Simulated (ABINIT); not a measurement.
# Mg₂Si: electron bands

Mg₂Si (space group Fm3̄m, No. 225); a = 6.350 Å. The bands below were taken from an LDA calculation by ABINIT (a plane-wave cutoff of 1034 eV). Dots are the computed points. Zero is the top of the valence band.

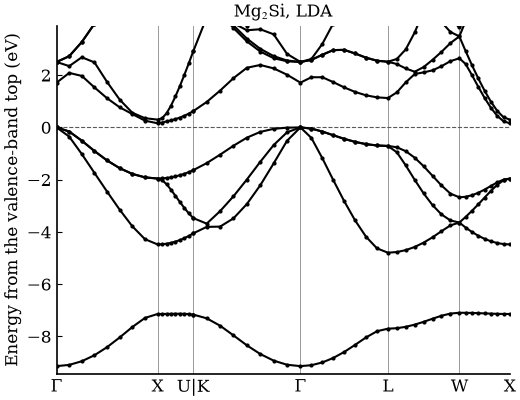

## Read from the plot

1. Where on the path is the highest filled state?
2. Where does the lowest empty state lie?
3. Is the gap on this path direct, and how large is it?

## Answers

1. At Γ.
2. At X.
3. Indirect, 0.16 eV; the smallest vertical gap is 1.71 eV.

LDA as a rule gives too small a gap, so the measured one is probably larger.

Wall times in the study that this comes from, which may hold more runs than are used here (ABINIT, LDA, Mg2Si, 3 atoms, cutoff 38 Ha), all on 4 MPI ranks of Arm Neoverse V2, shared host:

| run | k-mesh | wall time |
| --- | --- | --- |
| SCF | 6×6×6 | 9.1 s |
| bands | – | 14 s |

Each time is that of one step. Some steps read the files of earlier runs, which need not all be listed here.
